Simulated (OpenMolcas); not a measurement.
**Run report: Sb, multiconfigurational calculation**

- system: Sb.
- method: state-averaged SS-CASPT2, IPEA shift 0, imaginary shift 0.1 hartree, closed shells 4d 5s correlated, active space 3 electrons in the shell 5p, basis ANO-RCC-VTZP, DKH2 scalar Hamiltonian, spin-orbit coupling by RASSI with atomic mean-field integrals (OpenMolcas)

## Input
```
&GATEWAY
Coord
1

Sb 0.0 0.0 0.0
Basis=ANO-RCC-VTZP
Group=XYZ
NoMove
AngMom=0.0 0.0 0.0
AMFI
&SEWARD
&RASSCF
FileOrb=start.orb
Symmetry=2
Spin=4
nActEl=3 0 0
Inactive=15 9
Ras2=0 3
CIRoot=1 1 1
SDav=1
CIMx=300
Iter=120 100
PrWF=0.3
OrbListing=Nothing
MaxOrb=0
Atom
>>> COPY $Project.JobIph JOB001
&RASSCF
FileOrb=start.orb
Symmetry=2
Spin=2
nActEl=3 0 0
Inactive=15 9
Ras2=0 3
CIRoot=8 8 1
SDav=8
CIMx=300
Iter=120 100
PrWF=0.3
OrbListing=Nothing
MaxOrb=0
Atom
>>> COPY $Project.JobIph JOB002
&RASSI
NrOfJobIphs=2 1 8
1
1 2 3 4 5 6 7 8
IphNames
JOB001
JOB002
EJob
SpinOrbit
DIPRint=1.0
SOCoupling=1000.0
Subsets=2
MEES
Property=10
'ANGMOM' 1 'ANGMOM' 2 'ANGMOM' 3 'MLTPL  1' 1 'MLTPL  1' 2 'MLTPL  1' 3
'AMFI' 1 'AMFI' 2 'AMFI' 3 'MLTPL  2' 6
SOProperty=3
'ANGMOM' 1 'ANGMOM' 2 'ANGMOM' 3
>>> COPY JOB001 $Project.JobIph
&CASPT2
Multistate=1 1
Frozen=9 9
IPEA=0.0
Imaginary=0.1
MaxIter=60
WThr=0.0 0.3 0.05
PrWF=0.5
NoMix
>>> COPY JOB002 $Project.JobIph
&CASPT2
Multistate=8 1 2 3 4 5 6 7 8
Frozen=9 9
IPEA=0.0
Imaginary=0.1
MaxIter=60
WThr=0.0 0.3 0.05
PrWF=0.5
NoMix
```

The file start.orb holds starting orbitals from an earlier step. A driver script formed the levels outside the program, from RASSI's spin-orbit matrix and the CASPT2 energies (for multi-state variants, the effective Hamiltonian), averaged over the components of each term or state. The log and the time are those of the CASPT2 step.

## The program's output (extracts)
```
--- CASPT2 ---
Orbital specifications:
      -----------------------

      Symmetry species                           1   2
                                                ag  au
      Frozen orbitals                            9   9
      Inactive orbitals                          6   0
      Active orbitals                            0   3
      Secondary orbitals                        21  20
      Deleted orbitals                           0   0
      Number of basis functions                 36  32
Type of calculation                        SS-CASPT2
      Fock operator                              state-specific
      IPEA shift                                 0.00
      Real shift                                 0.00
      Imaginary shift                            0.10
      The input orbitals will be transformed to quasi-canonical
Reference energy:       -6476.4990993849
      E2 (Non-variational):      -0.5113548741
      Shift correction:          -0.0005344089
      E2 (Variational):          -0.5118892829
      Total energy:           -6477.0109886679
      Residual norm:              0.0000001293
      Reference weight:           0.89630
      Contributions to the CASPT2 correlation energy
      Active & Virtual Only:         -0.0151890600
      One Inactive Excited:          -0.1005606094
      Two Inactive Excited:          -0.3956052047
::    CASPT2 Root  1     Total energy:  -6477.01098867
--- CASPT2 ---
Orbital specifications:
      -----------------------

      Symmetry species                           1   2
                                                ag  au
      Frozen orbitals                            9   9
      Inactive orbitals                          6   0
      Active orbitals                            0   3
      Secondary orbitals                        21  20
      Deleted orbitals                           0   0
      Number of basis functions                 36  32
Type of calculation                        MS-CASPT2
      Fock operator                              state-specific
      IPEA shift                                 0.00
      Real shift                                 0.00
      Imaginary shift                            0.10
      The input orbitals will be transformed to quasi-canonical
Reference energy:       -6476.4396449191
      E2 (Non-variational):      -0.5217594644
      Shift correction:          -0.0006379251
      E2 (Variational):          -0.5223973895
      Total energy:           -6476.9620423086
      Residual norm:              0.0000000290
      Reference weight:           0.88894
      Contributions to the CASPT2 correlation energy
      Active & Virtual Only:         -0.0232611637
      One Inactive Excited:          -0.1010061999
      Two Inactive Excited:          -0.3974921008
Reference energy:       -6476.4396449191
      E2 (Non-variational):      -0.5217594645
      Shift correction:          -0.0006379251
      E2 (Variational):          -0.5223973896
      Total energy:           -6476.9620423087
      Residual norm:              0.0000000290
      Reference weight:           0.88894
      Contributions to the CASPT2 correlation energy
      Active & Virtual Only:         -0.0232611637
      One Inactive Excited:          -0.1010062000
      Two Inactive Excited:          -0.3974921008
::    CASPT2 Root  1     Total energy:  -6476.96204231
::    CASPT2 Root  2     Total energy:  -6476.96204231
::    CASPT2 Root  3     Total energy:  -6476.96204231
::    CASPT2 Root  4     Total energy:  -6476.96204231
::    CASPT2 Root  5     Total energy:  -6476.96204231
::    CASPT2 Root  6     Total energy:  -6476.92919176
::    CASPT2 Root  7     Total energy:  -6476.92919176
::    CASPT2 Root  8     Total energy:  -6476.92919176
::    MS-CASPT2 Root  1     Total energy:  -6476.96204231
::    MS-CASPT2 Root  2     Total energy:  -6476.96204231
::    MS-CASPT2 Root  3     Total energy:  -6476.96204231
::    MS-CASPT2 Root  4     Total energy:  -6476.96204231
::    MS-CASPT2 Root  5     Total energy:  -6476.96204231
::    MS-CASPT2 Root  6     Total energy:  -6476.92919176
::    MS-CASPT2 Root  7     Total energy:  -6476.92919176
::    MS-CASPT2 Root  8     Total energy:  -6476.92919176
```

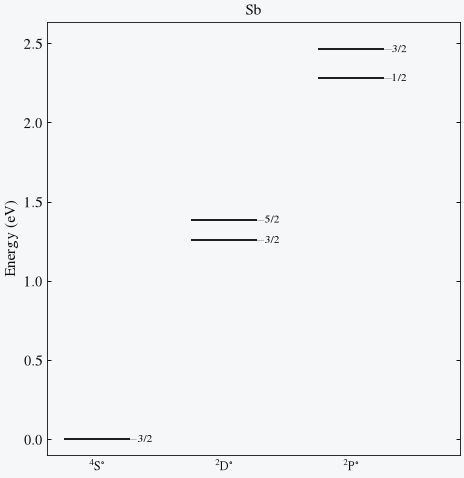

**Figure 1.** Level diagram of Sb I (neutral antimony). The lowest level is 5p³ ⁴S°₃/₂. The first excited level, 5p³ ²D°₃/₂, lies at 1.26 eV. All levels drawn have odd parity, so no electric dipole line joins them. The leading LS term holds 95 % of a level on average. The ground level has g = 1.984. Spin-orbit coupling puts the ground level 0.0535 eV below the lowest spin-free term.

```csv
Configuration,Level,E (eV),LS purity (%)
5p³,⁴S°₃/₂,0,97
5p³,²D°₃/₂,1.257,89
5p³,²D°₅/₂,1.385,100
5p³,²P°₁/₂,2.279,100
5p³,²P°₃/₂,2.462,87
```

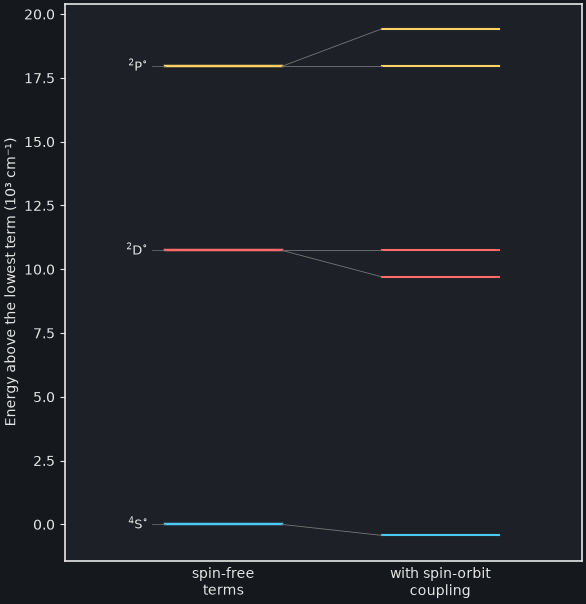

**Figure 2.** Terms of neutral antimony without and with spin-orbit coupling; the J values are left off. ⁴S° (at 0) gives the one level J = 3/2; ²D° (at 10,700 cm⁻¹) splits over 1,040 cm⁻¹ into J = 3/2, 5/2 from the bottom up (normal); ²P° (at 18,000 cm⁻¹) splits over 1,470 cm⁻¹ into J = 1/2, 3/2 from the bottom up (normal). The ground level lies 432 cm⁻¹ below the lowest term.

## Key numbers

- outcome: converged
- lowest level: 5p³ ⁴S°₃/₂
- first excited level: 5p³ ²D°₃/₂, 10,135 cm⁻¹
- energy of the lowest spin-free term: −6477.01099 hartree
- energy of the lowest spin-orbit level: −6477.01296 hartree
- CASPT2 correlation energy: −0.5119 hartree
- largest spread among components of a term: 0.0 cm⁻¹
- lowest reference weight: 0.885
- hardware: 1 CPU thread, shared host
- wall time: 1.2 s

## Remarks

The run is of multi-state type; this report uses its single-state energies. Caveats: closed s shell leaves the highest p terms too high; only configurations of the active space are included.
